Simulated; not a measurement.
# How the atoms sit in Sn₄As₃

Sn₄As₃, trigonal, space group R3̄m (No. 166), with a = 4.148 Å and c = 36.825 Å. This is the relaxed structure, by PBE.

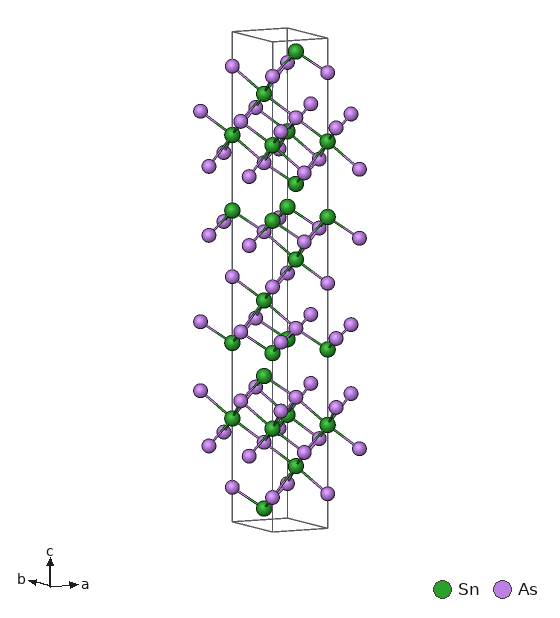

The frame is the conventional cell. Atoms beyond the cell are drawn where they complete the neighbours of those inside.

Of the 12 Sn atoms in the cell, 6 have three As neighbours, 2.79 Å away. The other 6 have six As neighbours, three at 2.89 Å and three at 3.07 Å, at the corners of a distorted octahedron. Each As is bound to six Sn. The bonds drawn link the atoms into layers; none run from one layer to the next.

With 3 formula units in a cell of 548.7 Å³ the density is 6.35 g/cm³. The run says nothing on whether this crystal structure is the stable one.

Measured cost: 5.5 min on 1 thread of Intel Xeon Platinum 8259CL at 2.50GHz (Skylake/Cascade Lake), shared host (cell relaxation, PBE, Sn4As3, 7 atoms, k-mesh 11×11×11, cutoff 420 eV).
